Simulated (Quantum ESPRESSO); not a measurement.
# BN (P6_3/mmc): the B K absorption edge

What does one-electron theory with a core hole give for the B K edge of BN (P6_3/mmc)?

Calculated with Quantum ESPRESSO 7.5; X-ray absorption near-edge structure, plane-wave PAW LDA, one-electron final states by a Lanczos continued fraction.

An experiment to compare with: “Outstanding Thermal Conductivity of Single Atomic Layer Isotope-Modified Boron Nitride” (2020, arxiv:2008.00443). The in-plane thermal conductivity of suspended one- to three-layer hexagonal boron nitride enriched in boron-10 or boron-11 was measured near room temperature by the optothermal Raman technique. Raman, X-ray absorption and electron diffraction were used to characterise the exfoliated sheets and their parent crystals. It reports B K-edge features by NEXAFS at 55 deg incidence on isotopically pure and natural BN, same position in all; the values are set beside the results at the end.

The database entry behind the starting cell differs from later determinations by our own check (about 0.3 % short, minor phase), so it need not match the best structure at ambient conditions.

## Step 1: Set-up

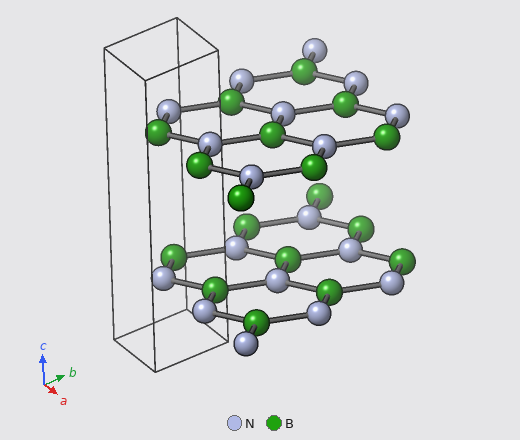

The cell as given, from a free direction (nitrogen light blue, boron green). 3×3×1 cells are drawn.

Coordinates:

```cif
data_structure
_symmetry_space_group_name_H-M 'P6_3/mmc'
_symmetry_Int_Tables_number 194
_cell_length_a 2.4982
_cell_length_b 2.4982
_cell_length_c 6.6357
_cell_angle_alpha 90.000
_cell_angle_beta 90.000
_cell_angle_gamma 120.000
_cell_volume 35.87
loop_
_atom_site_label
_atom_site_type_symbol
_atom_site_symmetry_multiplicity
_atom_site_Wyckoff_symbol
_atom_site_fract_x
_atom_site_fract_y
_atom_site_fract_z
_atom_site_occupancy
N1 N 2 d 0.66667 0.33333 0.25000 1
B1 B 2 c 0.66667 0.33333 0.75000 1
```

## Step 2: Ground state of the crystal

A plain self-consistent run shows whether there is a gap, which decides the set-up of the core-hole run.

The PAW data sets are made with ld1.x, with reconstruction data.

scf.in reads:

```
&control
   calculation='scf', prefix='x', pseudo_dir='../pp', outdir='tmp', tprnfor=.true.
/
&system
   ibrav=0, nat=4, ntyp=3, nbnd=12
   ecutwfc=57, ecutrho=370
   occupations='smearing', smearing='mv', degauss=0.015
/
&electrons
   conv_thr=4.0e-08, electron_maxstep=120
   mixing_beta=0.5
/
ATOMIC_SPECIES
N 1.0 N.lda-n-kjpaw.UPF
B3 1.0 B.lda-n-kjpaw.UPF
B 1.0 B.lda-n-kjpaw.UPF
CELL_PARAMETERS angstrom
  2.49824000 0.00000000 0.00000000
  -1.24912000 2.16353930 0.00000000
  0.00000000 0.00000000 6.63570000
ATOMIC_POSITIONS crystal
N    0.66666667 0.33333333 0.25000000
N    0.33333333 0.66666667 0.75000000
B3   0.66666667 0.33333333 0.75000000
B    0.33333333 0.66666667 0.25000000
K_POINTS automatic
12 12 4 0 0 0
```

Started as:

```console
OMP_NUM_THREADS=1 mpirun --oversubscribe --bind-to none -np 8 pw.x -nk 8 -in scf.in > scf.out
```

Log:

```text
     [... banner and references ...]
using ibrav=0 with symmetry is DISCOURAGED, use correct ibrav instead

     G-vector sticks info
     --------------------

     Using Slab Decomposition

     bravais-lattice index     =            0
     lattice parameter (alat)  =       4.7210  a.u.
     unit-cell volume          =     242.0373 (a.u.)^3
     number of atoms/cell      =            4
     number of atomic types    =            3
     number of electrons       =        16.00
     number of Kohn-Sham states=           12
     kinetic-energy cutoff     =      57.0000  Ry
     charge density cutoff     =     370.0000  Ry
     scf convergence threshold =      4.0E-08
     mixing beta               =       0.5000
     number of iterations used =            8  plain     mixing
     Exchange-correlation= SLA  PZ   NOGX NOGC
                           (   1   1   0   0   0   0   0)

     celldm(1)=   4.720989  celldm(2)=   0.000000  celldm(3)=   0.000000
     celldm(4)=   0.000000  celldm(5)=   0.000000  celldm(6)=   0.000000

     crystal axes: (cart. coord. in units of alat)
               a(1) = (   1.000000   0.000000   0.000000 )
               a(2) = (  -0.500000   0.866025   0.000000 )
               a(3) = (   0.000000   0.000000   2.656150 )

     reciprocal axes: (cart. coord. in units 2 pi/alat)
               b(1) = (  1.000000  0.577350 -0.000000 )
               b(2) = (  0.000000  1.154701  0.000000 )
               b(3) = (  0.000000 -0.000000  0.376485 )

     ../pp/N.lda-n-kjpaw.UPF
     Pseudo is Projector augmented-wave + core cor, Zval =  5.0
     Shape of augmentation charge: PSQ
     Using radial grid of 1085 points,  4 beta functions with:
                l(1) =   0
                l(2) =   0
                l(3) =   1
                l(4) =   1
     Q(r) pseudized with 0 coefficients

     ../pp/B.lda-n-kjpaw.UPF
     Pseudo is Projector augmented-wave + core cor, Zval =  3.0
     Shape of augmentation charge: PSQ
     Using radial grid of 1059 points,  4 beta functions with:
                l(1) =   0
[...]
Q(r) pseudized with 0 coefficients

     ../pp/B.lda-n-kjpaw.UPF
     Pseudo is Projector augmented-wave + core cor, Zval =  3.0
     Shape of augmentation charge: PSQ
     Using radial grid of 1059 points,  4 beta functions with:
[...]
l(2) =   0
                l(3) =   1
                l(4) =   1
     Q(r) pseudized with 0 coefficients

     atomic species   valence    mass     pseudopotential
     N                 5.00     1.00000     N ( 1.00)
     B3                3.00     1.00000     B ( 1.00)
     B                 3.00     1.00000     B ( 1.00)

     12 Sym. Ops. (no inversion) found ( 6 have fractional translation)

   Cartesian axes

     site n.     atom                  positions (alat units)
         1        N      tau(   1) = (   0.5000000   0.2886751   0.6640375  )
         2        N      tau(   2) = (  -0.0000000   0.5773503   1.9921124  )
         3        B3     tau(   3) = (   0.5000000   0.2886751   1.9921124  )
         4        B      tau(   4) = (  -0.0000000   0.5773503   0.6640375  )

     number of k points=    57  Marzari-Vanderbilt smearing, width (Ry)=  0.0150
                       cart. coord. in units 2pi/alat
        k(    1) = (   0.0000000   0.0000000   0.0000000), wk =   0.0034722
        k(    2) = (   0.0000000   0.0000000   0.0941212), wk =   0.0069444
        k(    3) = (   0.0000000   0.0000000  -0.1882424), wk =   0.0034722
        k(    4) = (   0.0000000   0.0962250   0.0000000), wk =   0.0208333
        k(    5) = (   0.0000000   0.0962250   0.0941212), wk =   0.0416667
[...]
k(   55) = (   0.3333333   0.5773503   0.0000000), wk =   0.0069444
        k(   56) = (   0.3333333   0.5773503   0.0941212), wk =   0.0138889
        k(   57) = (   0.3333333   0.5773503  -0.1882424), wk =   0.0069444
[...]
estimated scf accuracy    <       0.00012857 Ry

     iteration #  6     ecut=    57.00 Ry     beta= 0.50
     Davidson diagonalization with overlap
     ethr =  8.04E-07,  avg # of iterations =  2.5

     negative rho (up, down):  2.151E-03 0.000E+00

     total energy              =     -77.20660553 Ry
     estimated scf accuracy    <       0.00000150 Ry

     iteration #  7     ecut=    57.00 Ry     beta= 0.50
     Davidson diagonalization with overlap
     ethr =  9.39E-09,  avg # of iterations =  3.1

     negative rho (up, down):  2.171E-03 0.000E+00

     total energy              =     -77.20660658 Ry
     estimated scf accuracy    <       0.00000104 Ry

     iteration #  8     ecut=    57.00 Ry     beta= 0.50
     Davidson diagonalization with overlap
     ethr =  6.49E-09,  avg # of iterations =  2.0

     negative rho (up, down):  2.174E-03 0.000E+00

     End of self-consistent calculation

          k = 0.0000 0.0000 0.0000 (  1747 PWs)   bands (ev):

   -13.1577 -12.8418  -1.8885   0.3278   3.1683   3.1683   3.2061   3.2061
     9.4382  14.5390  16.0602  16.0603

          k = 0.0000 0.0000 0.0941 (  1758 PWs)   bands (ev):

   -13.1141 -12.8909  -1.6200  -0.0770   3.1739   3.1739   3.2005   3.2005
    10.1585  13.6736  16.0785  16.0787

          k = 0.0000 0.0000-0.1882 (  1770 PWs)   bands (ev):

   -13.0053 -13.0052  -0.9118  -0.9118   3.1871   3.1871   3.1872   3.1872
    11.8610  11.8610  16.1233  16.1234

          k = 0.0000 0.0962 0.0000 (  1759 PWs)   bands (ev):

   -13.0209 -12.7099  -1.6991   0.4974   2.6168   2.6498   2.9030   2.9450
     9.6824  14.4626  15.9103  16.1065

          k = 0.0000 0.0962 0.0941 (  1762 PWs)   bands (ev):

   -12.9779 -12.7582  -1.4331   0.0959   2.6232   2.6482   2.9091   2.9388
    10.3847  13.7225  15.9546  16.0892

          k = 0.0000 0.0962-0.1882 (  1772 PWs)   bands (ev):

[...]
k = 0.0000 0.1925 0.0000 (  1754 PWs)   bands (ev):

[...]
k = 0.0000 0.1925-0.1882 (  1774 PWs)   bands (ev):

[...]
k = 0.0000 0.2887-0.1882 (  1774 PWs)   bands (ev):

[...]
k = 0.0000 0.3849-0.1882 (  1752 PWs)   bands (ev):

[...]
k = 0.0000-0.5774 0.0000 (  1756 PWs)   bands (ev):

[...]
k = 0.0000-0.5774 0.0941 (  1760 PWs)   bands (ev):

[...]
k = 0.0000-0.5774-0.1882 (  1768 PWs)   bands (ev):

[...]
k = 0.2500 0.4330-0.1882 (  1750 PWs)   bands (ev):

[...]
k = 0.2500 0.5292 0.0941 (  1751 PWs)   bands (ev):

[...]
k = 0.2500 0.5292-0.1882 (  1752 PWs)   bands (ev):

[...]
k = 0.3333 0.5774 0.0000 (  1728 PWs)   bands (ev):

    -9.2581  -9.2580  -3.5962  -3.4280  -2.5741  -2.5740   4.3980   4.3980
     9.2381   9.2381  14.9105  17.5575

          k = 0.3333 0.5774 0.0941 (  1743 PWs)   bands (ev):

    -9.2579  -9.2578  -3.5722  -3.4532  -2.5780  -2.5779   4.4412   4.4413
     9.1220   9.1220  15.2334  17.8926

          k = 0.3333 0.5774-0.1882 (  1758 PWs)   bands (ev):

    -9.2577  -9.2576  -3.5134  -3.5133  -2.5818  -2.5818   4.4859   4.4860
     9.0075   9.0075  16.1418  16.1418

     the Fermi energy is     6.7590 ev

!    total energy              =     -77.20660668 Ry
     total all-electron energy =      -316.443097 Ry
     estimated scf accuracy    <       0.00000003 Ry
     smearing contrib. (-TS)   =      -0.00000000 Ry
     internal energy E=F+TS    =     -77.20660668 Ry

     The total energy is F=E-TS. E is the sum of the following terms:
     one-electron contribution =     -15.31810307 Ry
     hartree contribution      =      16.37353780 Ry
     xc contribution           =     -17.56001288 Ry
     ewald contribution        =     -36.74426615 Ry
     one-center paw contrib.   =     -23.95776239 Ry

     convergence has been achieved in   8 iterations

     negative rho (up, down):  2.174E-03 0.000E+00

     Forces acting on atoms (cartesian axes, Ry/au):

     atom    1 type  1   force =     0.00000000    0.00000000    0.00000000
     atom    2 type  1   force =     0.00000000    0.00000000    0.00000000
     atom    3 type  2   force =     0.00000000    0.00000000    0.00000000
     atom    4 type  3   force =     0.00000000    0.00000000    0.00000000

     Total force =     0.000000     Total SCF correction =     0.000000

     XML data file, charge density, pseudopotentials, collected wavefunctions

=------------------------------------------------------------------------------=
   JOB DONE.
=------------------------------------------------------------------------------=
```

Wall time 3 s (8 MPI ranks of Arm Neoverse V2, shared host); peak memory 0.06 GiB; 23 s of CPU time.

Absorbing atoms carry a label of their own (element plus a letter or digit), as the spectrum program needs them as separate species.

The mesh shows a gap of 4.10 eV, so the hole is first treated in a charged cell, without the excited electron.

## Step 3: Spectrum without a core hole, B atom 3

Without a hole the spectrum is the empty density of states of the right symmetry on the absorber, weighted by matrix elements. It needs only the small cell and serves as the baseline.

The absorber has 3 N at 1.44 Å (trigonal planar, site symmetry -6m2).

xspectra.in reads:

```
&input_xspectra
   calculation='xanes_dipole', edge='K'
   prefix='x', outdir='tmp', xiabs=2, xe0=6.5363
   xonly_plot=.false., x_save_file='xanes.sav'
   xniter=3000, xcheck_conv=20, xerror=0.005
   xcoordcrys=.false., xepsilon(1)=1, xepsilon(2)=0, xepsilon(3)=0
/
&plot
   xnepoint=413, xemin=-10, xemax=45, terminator=.true., cut_occ_states=.true.
   xgamma=0.4
/
&pseudos
   filecore='../B.wfc'
/
&cut_occ
   cut_desmooth=0.1, cut_stepl=0.05, cut_stepu=0.05, cut_ierror=1e-5
/
10 10 4 0 0 0
```

Started as:

```console
OMP_NUM_THREADS=1 mpirun --oversubscribe --bind-to none -np 8 xspectra.x -nk 8 -in xspectra.in > xspectra.out
```

Log:

```text
     [... banner and references ...]
Reading input_file

     calculation: xanes_dipole

     xepsilon  [cartesian coordinates]:   1.000000   0.000000   0.000000

     xonly_plot: FALSE
        => complete calculation: Lanczos + spectrum plot

     filecore (core-wavefunction file): ../B.wfc

     main plot parameters:
        cut_occ_states: TRUE
        gamma_mode:  constant
        -> using xgamma [eV]:  0.40
        xemin [eV]: -10.00
        xemax [eV]:  45.00
        xnepoint:  413
        xe0 [eV]:   6.536300 (energy zero read in input file)

[...]
Results of STEP 1 successfully written in x_save_file
     x_save_file name:
     ->  xanes.sav
     x_save_file version:  2

     ... End STEP 1 ...

     ... Begin STEP 2 ...

     The spectrum is calculated using the following parameters:
        xe0 [eV]:    6.5363
        the occupied states are elimintate from the spectrum
        xemin [eV]: -10.00
        xemax [eV]:  45.00
        xnepoint:  413
        constant broadening parameter [eV]:    0.400
        Core level energy [eV]:  -188.0
         (from electron binding energy of neutral atoms in X-ray data booklet)

     Cross-section successfully written in xanes.dat

     ... End STEP 2 ...

                                END JOB XSpectra
```

Elapsed: 19 s, on 8 MPI ranks; peak memory 0.07 GiB; 2.5 min of CPU time.

The B K spectrum, B atom 3, no core hole (energy from the lowest empty level; intensity scaled to a mean of 1 over the first 20 eV; the points at xe0, where the cut of filled states can leave a spike, are interpolated; polarised curves are means over the symmetry-equivalent atoms):

```
E (eV)  isotropic  ε ⊥ c  ε ∥ c
  -2.0       0.06   0.02   0.14
  -0.5       0.20   0.02   0.56
   1.0       1.09   0.03   3.21
   2.5       0.66   0.05   1.89
   4.0       0.37   0.09   0.93
   5.5       0.48   0.28   0.87
   7.0       1.30   1.36   1.17
   8.5       1.49   1.52   1.44
  10.0       0.92   0.91   0.93
  11.5       1.30   1.24   1.42
  13.0       1.12   1.33   0.72
  14.5       1.02   1.14   0.77
  16.0       1.39   1.74   0.68
  17.5       1.07   1.34   0.53
  19.0       0.65   0.68   0.57
  20.5       0.79   0.90   0.56
  22.0       1.41   1.83   0.57
  23.5       2.34   3.18   0.67
  25.0       1.57   2.07   0.58
  26.5       0.83   1.00   0.47
  28.0       0.52   0.34   0.88
  29.5       0.62   0.34   1.16
  31.0       0.72   0.32   1.54
```

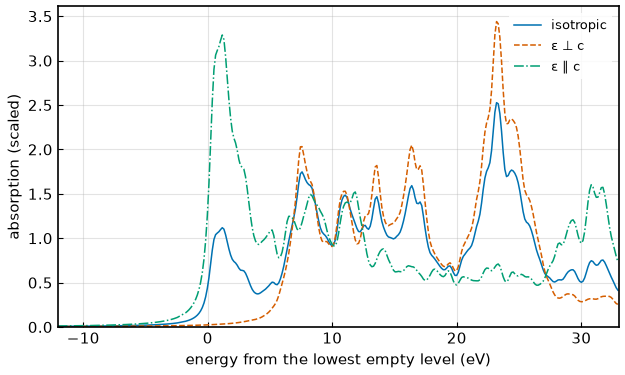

The B K edge, B atom 3, no core hole: main maxima at 7.6, 16.4 and 23.2 eV.

Main maxima below 24 eV (height): 1.2 eV (1.12), 7.6 eV (1.75), 11.0 eV (1.49), 13.6 eV (1.47), 16.4 eV (1.59) and 23.2 eV (2.53). A K edge sees empty p states; at this planar three-fold site the curve for the electric vector normal to the plane peaks at 1.2 eV, where it is mainly π* that absorbs: that direction carries over 70 % of the weight there.

## Step 4: Another broadening

The final state's lifetime shortens with energy, so measured features broaden above the edge; the saved Lanczos coefficients are redrawn with a width that grows.

xspectra_plot.in reads:

```
&input_xspectra
   calculation='xanes_dipole', edge='K'
   prefix='x', outdir='tmp', xiabs=2, xe0=6.5363
   xonly_plot=.true., x_save_file='xanes.sav'
   xniter=3000, xcheck_conv=20, xerror=0.005
   xcoordcrys=.false., xepsilon(1)=1, xepsilon(2)=0, xepsilon(3)=0
/
&plot
   xnepoint=413, xemin=-10, xemax=45, terminator=.true., cut_occ_states=.true.
   gamma_mode='variable', gamma_energy(1)=4, gamma_energy(2)=25, gamma_value(1)=0.3, gamma_value(2)=2.5
/
&pseudos
   filecore='../B.wfc'
/
&cut_occ
   cut_desmooth=0.1, cut_stepl=0.05, cut_stepu=0.05, cut_ierror=1e-5
/
10 10 4 0 0 0
```

Started as:

```console
OMP_NUM_THREADS=1 xspectra.x -in xspectra_plot.in > xspectra_plot.out
```

Log:

```text
     [... banner and references ...]
Reading input_file
     -------------------------------------------------------------------------

     calculation: xanes_dipole

     xonly_plot: TRUE
        => only the spectrum plot

     main plot parameters:
        cut_occ_states: TRUE
        gamma_mode:  variable
        -> first, constant up to point ( 4.00, 0.30) [eV]
        -> then, linear up to point (25.00, 2.50) [eV]
        -> finally, constant up to xemax
        xemin [eV]: -10.00
        xemax [eV]:  45.00
        xnepoint:  413
[...]
xemin [eV]: -10.00
        xemax [eV]:  45.00
        xnepoint:  413
        energy-dependent broadening parameter:
         -> first, constant up to point ( 4.00, 0.30) [eV]
         -> then, linear up to point (25.00, 2.50) [eV]
         -> finally, constant up to xemax
        Core level energy [eV]:  -188.0
         (from electron binding energy of neutral atoms in X-ray data booklet)

     Cross-section successfully written in xanes.dat

     -------------------------------------------------------------------------
                                END JOB XSpectra
     -------------------------------------------------------------------------
[key lines of the parts left out:]
Fermi level [eV]:   4.4860
```

It took 6.8 s on 1 MPI rank; peak memory 0.05 GiB.

With a Lorentzian half width 0.3 eV up to 4 eV, rising linearly to 2.5 eV at 25 eV (counted from xe0, 2.1 eV below the zero used here), the maxima are 1.2 eV (1.24), 7.7 eV (1.40), 11.0 eV (1.20), 16.0 eV (1.14) and 23.5 eV (1.29).

## Step 5: Reference energy of the supercell

The photon energy needs a difference of total energies, so the cell and mesh of the coming hole run are first run without a hole.

scf.in reads:

```
&control
   calculation='scf', prefix='x', pseudo_dir='../pp', outdir='tmp', tprnfor=.true.
/
&system
   ibrav=0, nat=16, ntyp=2, nbnd=36
   ecutwfc=57, ecutrho=370
   occupations='fixed'
/
&electrons
   conv_thr=1.6e-07, electron_maxstep=120
   mixing_beta=0.5
/
ATOMIC_SPECIES
N 1.0 N.lda-n-kjpaw.UPF
B 1.0 B.lda-n-kjpaw.UPF
CELL_PARAMETERS angstrom
  4.99648000 0.00000000 0.00000000
  -2.49824000 4.32707861 0.00000000
  0.00000000 0.00000000 6.63570000
ATOMIC_POSITIONS crystal
N    0.33333333 0.16666667 0.25000000
N    0.33333333 0.66666667 0.25000000
N    0.83333333 0.16666667 0.25000000
N    0.83333333 0.66666667 0.25000000
N    0.16666667 0.33333333 0.75000000
N    0.16666667 0.83333333 0.75000000
N    0.66666667 0.33333333 0.75000000
N    0.66666667 0.83333333 0.75000000
B    0.33333333 0.16666667 0.75000000
B    0.33333333 0.66666667 0.75000000
B    0.83333333 0.16666667 0.75000000
B    0.83333333 0.66666667 0.75000000
B    0.16666667 0.33333333 0.25000000
B    0.16666667 0.83333333 0.25000000
B    0.66666667 0.33333333 0.25000000
B    0.66666667 0.83333333 0.25000000
K_POINTS automatic
4 4 3 0 0 0
```

Started as:

```console
OMP_NUM_THREADS=1 mpirun --oversubscribe --bind-to none -np 8 pw.x -nk 8 -in scf.in > scf.out
```

Log:

```text
     [... banner and references ...]
[banner, memory and clock lines left out]
Found identity + (  0.0000 -0.5000  0.0000) symmetry
     This is a supercell, fractional translations are disabled
     using ibrav=0 with symmetry is DISCOURAGED, use correct ibrav instead

     G-vector sticks info

     bravais-lattice index     =            0
     lattice parameter (alat)  =       9.4420  a.u.
     unit-cell volume          =     968.1492 (a.u.)^3
     number of atoms/cell      =           16
[...]
atom    2 type  1   force =    -0.00000000   -0.00000000    0.00000012
     atom    3 type  1   force =    -0.00000018    0.00000010    0.00000005
[...]
atom   15 type  2   force =     0.00000000    0.00000000   -0.00000000
     atom   16 type  2   force =     0.00000020    0.00000011    0.00000004

     Total force =     0.000001     Total SCF correction =     0.000004
     SCF correction compared to forces is large: reduce conv_thr to get better values

     XML data file, charge density, pseudopotentials, collected wavefunctions
[key lines of the parts left out:]
!    total energy              =    -308.82639742 Ry
convergence has been achieved in  10 iterations
```

Wall time 10 s (8 MPI ranks); peak memory 0.15 GiB; 83 s of CPU time.

Reference energy: -17221.710 eV with the cores included.

(Continued in part 2 of 4.)

[Banner, clock and machine lines of the logs are left out without a mark of their own.]

[Logs are printed without paths, hosts, clocks, repeated set-up lines and the standing remarks that a program may print on its own settings, such as how far it seeks lower states.]

[Hosts, paths, dates, database ids (printed as entryN), source tags and the programs' standing remarks are cut or masked in the printed files.]

[Lists of maxima count a maximum above −3 eV only where it reaches 4 % of the highest in the window and stands out from its surroundings by 2 % of it (1.5 % where it reaches 55 %); shoulders and weaker maxima are passed over, and of the rest the first, up to two pre-edge ones and the few strongest are named.]
